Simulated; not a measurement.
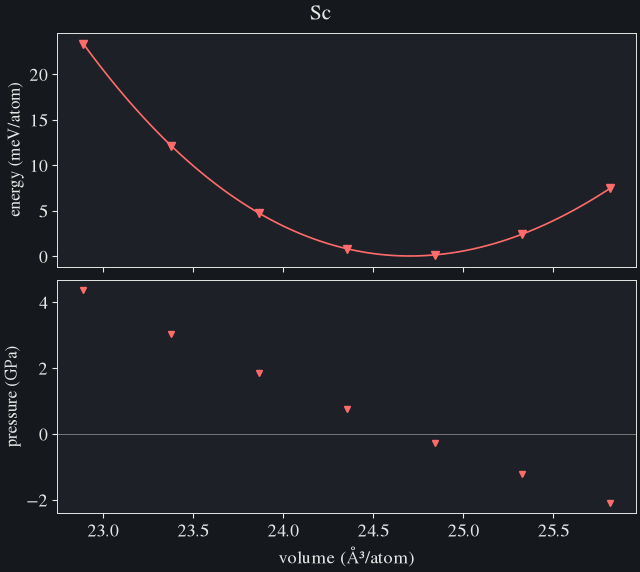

The plot gives the computed energy and pressure against volume for Sc, space group P-1 (No. 2).

Structure:
```xyz
1
Lattice="3.2020 0.0000 0.0000 1.5021 2.8441 0.0000 1.5490 0.9264 2.6742" Properties=species:S:1:pos:R:3 pbc="T T T"
Sc    0.0000    0.0000    0.0000
```

How it was computed, with an electronic-structure code: all-electron LAPW DFT, no spin polarisation; energies at scaled volumes of the given cell, shape and fractions fixed, counted from the fit's minimum, third-order Birch-Murnaghan fit. Level: PBE.

```json
{"setting": "k mesh", "value": "10×10×10"}
{"setting": "occupations", "value": "Fermi–Dirac"}
{"setting": "smearing width", "value": "0.05 eV"}
{"setting": "potentials", "value": "all electron LAPW, scalar relativistic"}
{"setting": "program settings", "value": "basis error eV/atom 0.0005"}
```

Question: What equilibrium volume and bulk modulus follow from the curve?

Answer: A third-order Birch–Murnaghan fit gives V0 = 24.70 Å³/atom, B0 = 50.7 GPa and B′ = 3.1.

Question: Read off the course of the pressure.

Answer: It falls from 4.35 GPa at volume 22.89 Å³/atom to −2.09 GPa at 25.81 Å³/atom, and changes sign near 24.71 Å³/atom.

Keep in mind: shape and atomic fractions are frozen while scaling, which makes layered, chain and framework solids too stiff.

Time and hardware: the PBE equation of state behind this took 5.3 min of wall time on one thread of Intel Xeon at 2.5 GHz (Skylake/Cascade Lake). The host was shared with other jobs. The program was a development build.
